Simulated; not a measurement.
# PtS2: a listed cell, distorted in several ways

A set of self-consistent runs on PtS2 under moves of single atoms, random distortions, further strains and shifts, swapped elements, distortions that keep the symmetry, other functionals, to map its energy surface near the listed cell.

The COD entry's cell or inner coordinates are ideal or old and differ from later refinements, so a difference from it is no clean test against experiment.

Program: an electronic-structure code. Level of theory: DFT PBE, scalar-relativistic, plane waves, PAW. These are calculated values, not measurements.

1 further run of the same task is left out (set aside as unsound or not needed).

### Step 1. The system as given

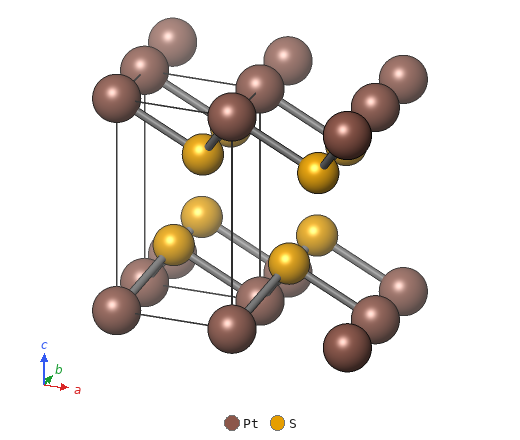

The starting structure, seen slightly off an axis (platinum brown, sulfur amber). 2×2×1 cells are drawn. Atoms on the faces are drawn again on the opposite ones.

As a file:

```xyz
3
Lattice="3.5432 0.0000 0.0000 -1.7716 3.0685 0.0000 0.0000 0.0000 5.0388" Properties=species:S:1:pos:R:3 pbc="T T T"
Pt    0.0000    0.0000    0.0000
S     0.0000    2.0457    1.2597
S     1.7716    1.0228    3.7791
```

The structure comes from the Crystallography Open Database.

### Step 2. Another functional, on a distorted cell: r2SCAN

The change: strain xx, yy, zz, yz, xz, xy = -3.3, -3.3, -3.3, +0.0, +0.0, +0.0 %.

File input.yaml:

```yaml
crystal:
  lattice:
    - [3.4278683329, 0.0, 0.0]
    - [-1.7139341664, 2.9686210571, 0.0]
    - [0.0, 0.0, 4.87478706]
  atoms:
    - { symbol: Pt, position: [0.0, 0.0, 0.0] }
    - { symbol: S, position: [0.3333333333, 0.6666666667, 0.25] }
    - { symbol: S, position: [0.6666666667, 0.3333333333, 0.75] }
basis:
  ecutwfc: 500
kpoints:
  mp_grid: { grid: [12, 12, 8] }
hamiltonian:
  xc: r2scan
scf:
  occupations: { method: gaussian, width: 0.05 }
output:
  forces: true
  stress: true
  eigenvalues: true
```

Started as:

```console
> dft run input.yaml --threads 1 --pin off --max-ram 1331MiB --backend cpu --events-out ev --progress --plain --runs-dir out
```

The program printed (excerpt; [...] marks lines left out):

```text
Warning: RAYON_NUM_THREADS=1 ignored (pool sized by the plan → 1); use --threads N
[...]
Pseudopotentials: kind: paw
Pseudopotential: Pt, paw, valence charge 18, recommended cutoff 500 eV (meta_gga), Pt.paw
Pseudopotential: S, paw, valence charge 6, recommended cutoff 500 eV (meta_gga), S.paw
Functional definition: r2SCAN
[...]
Crystal: 3 atoms, lattice volume = 49.606 Å³
Basis set: ecut = 500 eV, 1241 PW (Γ), exchange–correlation on 100×100×144 points (64 copies of the dense FFT grid, shifted against one another)
Bands: 19, of which v1, the nominal top of the filled ones, is band 15 counted from 1 (14 counted from 0)
Symmetry: 12 space group operations
Space group: P-3m1 (ITA 164), of the structure as read, at distance tolerance 3.7e-5 Å
k-points: 131 of 1152
[...]
SCF iter   1: F=—  HF=-14349.400894 eV  |F-HF|=—  |Δ(HF+E_count)|=         —  Δρ=9.11e-3  dr2=3.58e-2  dr2_τ=9.91e-2  ethr=1.77e-3  ⟨swp⟩=5.9  Hψ=13032  notcnv=0
[...]
SCF iter   6: F=-14349.447146 eV  HF=-14349.447146 eV  |F-HF|=1.80e-8  |Δ(HF+E_count)|=   5.58e-7  Δρ=7.49e-6  dr2=1.72e-8  dr2_τ=2.50e-9  ethr=3.33e-10  ⟨swp⟩=6.1  Hψ=12316  notcnv=0
[...]
SCF converged after 6 iterations
Free energy (F): -14349.447146 eV
[...]
E sigma→0 (E₀):  -14349.447146 eV
Fermi energy:    13.239446 eV
[...]
--- Forces (eV/Å), atoms counted from 1 ---
  atom   1  Pt    -0.00000000     0.00000000     0.00000000
  atom   2  S     -0.00000000    -0.00000000     0.90915001
  atom   3  S      0.00000000     0.00000000    -0.90915001
[...]
--- Stress (GPa, compression-positive) ---
       20.930077      -0.000000      -0.000000
       -0.000000      20.930077       0.000000
       -0.000000      -0.000000      12.812605
  P = ⅓ Tr σ = 18.2243 GPa (182.243 kbar)
--- Band table (eV; the first three rows and the last of 131) ---
  k-point 0: bands = ["-89.2179", "-42.8408", "-42.8408", "-42.7862", "-4.0748", "-0.5088", "4.5613", "5.2232", "5.2232", "8.2100", "8.2100", "10.1992", "11.5200", "11.5200", "12.8352", "14.9696", "14.9696", "17.5543", "19.6304"]
[...]
```

It took 6 s on 1 thread of an x86-64 CPU, shared host; peak memory 0.56 GiB.

### Step 3. A change within the space group

Against the listed cell: strain xx, yy, zz, yz, xz, xy = +5.9, +5.9, -0.1, +0.0, +0.0, +0.0 %; atoms moved by 0.06 Å root mean square, at most 0.07 Å.

File input.yaml:

```yaml
crystal:
  lattice:
    - [3.751114421, 0.0, 0.0]
    - [-1.8755572105, 3.2485603811, 0.0]
    - [0.0, 0.0, 5.032148784]
  atoms:
    - { symbol: Pt, position: [0.0, 0.0, 0.0] }
    - { symbol: S, position: [0.3333333333, 0.6666666667, 0.2354162316] }
    - { symbol: S, position: [0.6666666667, 0.3333333333, 0.7645837684] }
basis:
  ecutwfc: 420
kpoints:
  mp_grid: { grid: [12, 12, 8] }
hamiltonian:
  xc: pbe
scf:
  occupations: { method: gaussian, width: 0.05 }
output:
  forces: true
  stress: true
  eigenvalues: true
```

Started as:

```console
> dft run input.yaml --threads 1 --pin off --max-ram 1331MiB --backend cpu --events-out ev --progress --plain --runs-dir out
```

The program printed (excerpt; [...] marks lines left out):

```text
Warning: RAYON_NUM_THREADS=1 ignored (pool sized by the plan → 1); use --threads N
[...]
[... 1 set-up line as earlier in the session ...]
Pseudopotential: Pt, paw, valence charge 18, recommended cutoff 420 eV (normal), Pt.paw
Pseudopotential: S, paw, valence charge 6, recommended cutoff 420 eV (normal), S.paw
Functional definition: PBE
[...]
Crystal: 3 atoms, lattice volume = 61.320 Å³
Basis set: ecut = 420 eV, 1217 PW (Γ), exchange–correlation on 54×54×72 points (8 copies of the dense FFT grid, shifted against one another)
Bands: 19, of which v1, the nominal top of the filled ones, is band 15 counted from 1 (14 counted from 0)
[... 1 set-up line as earlier in the session ...]
Space group: P-3m1 (ITA 164), of the structure as read, at distance tolerance 3.9e-5 Å
k-points: 131 of 1152
[...]
SCF iter   1: F=—  HF=-14328.048226 eV  |F-HF|=—  |Δ(HF+E_count)|=         —  Δρ=2.65e-3  dr2=2.96e-3  ethr=1.77e-3  ⟨swp⟩=5.2  Hψ=12174  notcnv=0
[...]
SCF iter   7: F=-14328.048951 eV  HF=-14328.048951 eV  |F-HF|=5.74e-9  |Δ(HF+E_count)|=   1.05e-7  Δρ=2.54e-6  dr2=3.43e-9  ethr=3.33e-10  ⟨swp⟩=5.3  Hψ=10177  notcnv=0
[...]
SCF converged after 7 iterations
Free energy (F): -14328.048951 eV
[...]
E sigma→0 (E₀):  -14328.048951 eV
Fermi energy:    9.367191 eV
[...]
--- Forces (eV/Å), atoms counted from 1 ---
  atom   1  Pt     0.00000000    -0.00000000     0.00000000
  atom   2  S     -0.00000000    -0.00000000    -0.55080869
  atom   3  S      0.00000000     0.00000000     0.55080869
[...]
--- Stress (GPa, compression-positive) ---
      -10.641605      -0.000000      -0.000000
       -0.000000     -10.641605       0.000000
       -0.000000       0.000000      -2.688344
  P = ⅓ Tr σ = -7.9905 GPa (-79.905 kbar)
--- Band table (eV; the first three rows and the last of 131) ---
  k-point 0: bands = ["-90.0033", "-44.2430", "-44.2430", "-44.0429", "-5.3981", "-2.8111", "3.1148", "3.1148", "3.1325", "5.7874", "5.7874", "7.4441", "7.9464", "7.9464", "9.1594", "10.8628", "10.8628", "13.5833", "13.6986"]
[...]
```

Run time: 3.4 s. Hardware: 1 thread of an x86-64 CPU, shared host; peak memory 0.47 GiB.

### Step 4. A change within the space group

The change: strain xx, yy, zz, yz, xz, xy = +2.1, +2.1, +0.6, +0.0, +0.0, +0.0 %; atoms moved by 0.03 Å root mean square, at most 0.04 Å.

File input.yaml:

```yaml
crystal:
  lattice:
    - [3.6173586408, 0.0, 0.0]
    - [-1.8086793204, 3.1327244775, 0.0]
    - [0.0, 0.0, 5.068680084]
  atoms:
    - { symbol: Pt, position: [0.0, 0.0, 0.0] }
    - { symbol: S, position: [0.3333333333, 0.6666666667, 0.2427081158] }
    - { symbol: S, position: [0.6666666667, 0.3333333333, 0.7572918842] }
basis:
  ecutwfc: 420
kpoints:
  mp_grid: { grid: [12, 12, 8] }
hamiltonian:
  xc: pbe
scf:
  occupations: { method: gaussian, width: 0.05 }
output:
  forces: true
  stress: true
  eigenvalues: true
```

Started as:

```console
> dft run input.yaml --threads 1 --pin off --max-ram 1331MiB --backend cpu --events-out ev --progress --plain --runs-dir out
```

The program printed (excerpt; [...] marks lines left out):

```text
Warning: RAYON_NUM_THREADS=1 ignored (pool sized by the plan → 1); use --threads N
[...]
[... 4 set-up lines as earlier in the session ...]
[...]
Crystal: 3 atoms, lattice volume = 57.439 Å³
Basis set: ecut = 420 eV, 1121 PW (Γ), exchange–correlation on 50×50×72 points (8 copies of the dense FFT grid, shifted against one another)
Bands: 19, of which v1, the nominal top of the filled ones, is band 15 counted from 1 (14 counted from 0)
[... 2 set-up lines as earlier in the session ...]
k-points: 131 of 1152
[...]
SCF iter   1: F=—  HF=-14328.190005 eV  |F-HF|=—  |Δ(HF+E_count)|=         —  Δρ=2.85e-3  dr2=2.60e-3  ethr=1.77e-3  ⟨swp⟩=5.2  Hψ=12163  notcnv=0
[...]
SCF iter   7: F=-14328.191039 eV  HF=-14328.191039 eV  |F-HF|=5.43e-9  |Δ(HF+E_count)|=   9.99e-8  Δρ=2.53e-6  dr2=3.08e-9  ethr=3.33e-10  ⟨swp⟩=5.1  Hψ=10179  notcnv=0
[...]
SCF converged after 7 iterations
Free energy (F): -14328.191039 eV
[...]
E sigma→0 (E₀):  -14328.191039 eV
Fermi energy:    10.509340 eV
[...]
--- Forces (eV/Å), atoms counted from 1 ---
  atom   1  Pt     0.00000000     0.00000000     0.00000000
  atom   2  S     -0.00000000    -0.00000000    -0.39132360
  atom   3  S      0.00000000     0.00000000     0.39132360
[...]
--- Stress (GPa, compression-positive) ---
       -2.431738       0.000000       0.000000
        0.000000      -2.431738      -0.000000
        0.000000       0.000000      -0.914321
  P = ⅓ Tr σ = -1.9259 GPa (-19.259 kbar)
--- Band table (eV; the first three rows and the last of 131) ---
  k-point 0: bands = ["-89.0962", "-43.3173", "-43.3173", "-43.2077", "-4.7224", "-2.0087", "3.6159", "3.9421", "3.9421", "6.6079", "6.6079", "8.2490", "9.0912", "9.0912", "10.2334", "12.0611", "12.0611", "14.7910", "15.2053"]
[...]
```

It took 3.2 s on 1 thread of an x86-64 CPU, shared host; peak memory 0.46 GiB.

### Step 5. A single atom displaced

What differs from the listed cell: atom 2 (S) moved by 0.15 Å.

File input.yaml:

```yaml
crystal:
  lattice:
    - [3.5431994758, 0.0, 0.0]
    - [-1.7715997379, 3.0685007567, 0.0]
    - [0.0, 0.0, 5.0388]
  atoms:
    - { symbol: Pt, position: [0.0, 0.0, 0.0] }
    - { symbol: S, position: [0.3363424573, 0.6860344312, 0.2769270461] }
    - { symbol: S, position: [0.6666666667, 0.3333333333, 0.75] }
basis:
  ecutwfc: 420
kpoints:
  mp_grid: { grid: [12, 12, 8] }
hamiltonian:
  xc: pbe
scf:
  occupations: { method: gaussian, width: 0.05 }
output:
  forces: true
  stress: true
  eigenvalues: true
```

Started as:

```console
> dft run input.yaml --threads 1 --pin off --max-ram 1331MiB --backend cpu --events-out ev --progress --plain --runs-dir out
```

The program printed (excerpt; [...] marks lines left out):

```text
Warning: RAYON_NUM_THREADS=1 ignored (pool sized by the plan → 1); use --threads N
[...]
[... 4 set-up lines as earlier in the session ...]
[...]
Crystal: 3 atoms, lattice volume = 54.783 Å³
Basis set: ecut = 420 eV, 1043 PW (Γ), exchange–correlation on 48×48×72 points (8 copies of the dense FFT grid, shifted against one another)
Bands: 19, of which v1, the nominal top of the filled ones, is band 15 counted from 1 (14 counted from 0)
Symmetry: 1 space group operations
Space group: P1 (ITA 1), of the structure as read, at distance tolerance 3.8e-5 Å
k-points: 580 of 1152 (time reversal used)
[...]
SCF iter   1: F=—  HF=-14328.013262 eV  |F-HF|=—  |Δ(HF+E_count)|=         —  Δρ=3.35e-3  dr2=3.47e-3  ethr=1.77e-3  ⟨swp⟩=5.1  Hψ=53401  notcnv=0
[...]
SCF iter   6: F=-14328.014292 eV  HF=-14328.014292 eV  |F-HF|=7.07e-9  |Δ(HF+E_count)|=   1.46e-7  Δρ=3.11e-6  dr2=6.45e-9  ethr=3.33e-10  ⟨swp⟩=5.0  Hψ=45935  notcnv=0
[...]
SCF converged after 6 iterations
Free energy (F): -14328.014292 eV
[...]
E sigma→0 (E₀):  -14328.014288 eV
Entropy (-TS):   -0.000008 eV (-0.003 meV/atom)
Fermi energy:    11.287770 eV
[...]
--- Forces (eV/Å), atoms counted from 1 ---
  atom   1  Pt    -0.15420020     0.34188686     0.98569294
  atom   2  S      0.16420803    -0.35713221    -1.53954484
  atom   3  S     -0.01000780     0.01524572     0.55385174
[...]
--- Stress (GPa, compression-positive) ---
        0.378219      -0.241966       0.589028
       -0.241966      -0.581714      -1.234586
        0.589028      -1.234586      -4.951328
  P = ⅓ Tr σ = -1.7183 GPa (-17.183 kbar)
--- Band table (eV; the first three rows and the last of 580) ---
  k-point 0: bands = ["-88.2634", "-42.4626", "-42.4514", "-42.4345", "-4.0250", "-1.2943", "4.0284", "4.9687", "5.0338", "7.4282", "7.4609", "8.6914", "10.0133", "10.1773", "11.2192", "12.4415", "12.6295", "15.5216", "16.1057"]
[...]
```

It took 18 s on 1 thread of an x86-64 CPU, shared host; peak memory 0.87 GiB.

[end of part 1 of 2]
